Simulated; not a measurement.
# Cr₂CdS₄: spin-wave dispersion

Cr₂CdS₄ (space group Fd3̄m, No. 227), a = 10.217 Å. Magnons computed with PBEsol with a Hubbard term (U − J = 3.5 eV on Cr, a chosen value on which the result depends), from exchange couplings between the atomic moments.

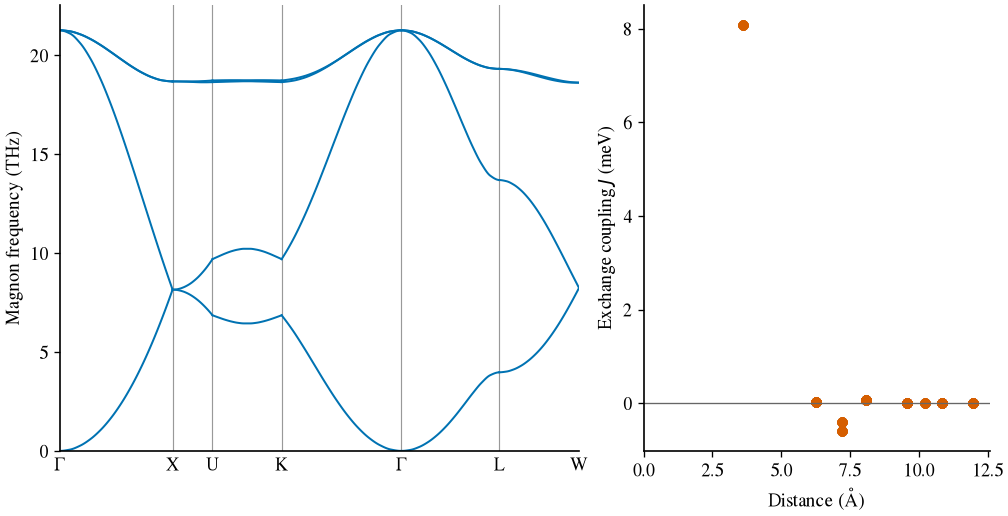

The order computed is ferromagnetic, with moments of 2.95 μB on Cr. Of the magnetic orders that were compared for this material it has the lowest energy; the real crystal may still order differently. Four branches, one for each magnetic atom of the cell, reach up to 21.27 THz, at Γ. From Γ towards X the lowest branch starts as the square of the wavevector, as it should in a ferromagnet; the stiffness in that direction is about 88 meV Å². The right-hand panel shows the strongest couplings. The largest, 8.1 meV between Cr atoms 3.61 Å apart, favours parallel moments. Energies are minus the sum of J e·e′ over all pairs, each counted twice, with unit vectors e. The calculation knows no magnetic anisotropy, which would open a small gap at Γ.

The run (SCF, exchange couplings and bands, from a saved state, PBEsol+U, spin-polarised, Cr2CdS4, 14 atoms, k-mesh 6×6×6, cutoff 420 eV) took 18 min on 4 threads of Arm Neoverse V2, shared host. The earlier runs whose files it reads are not counted.
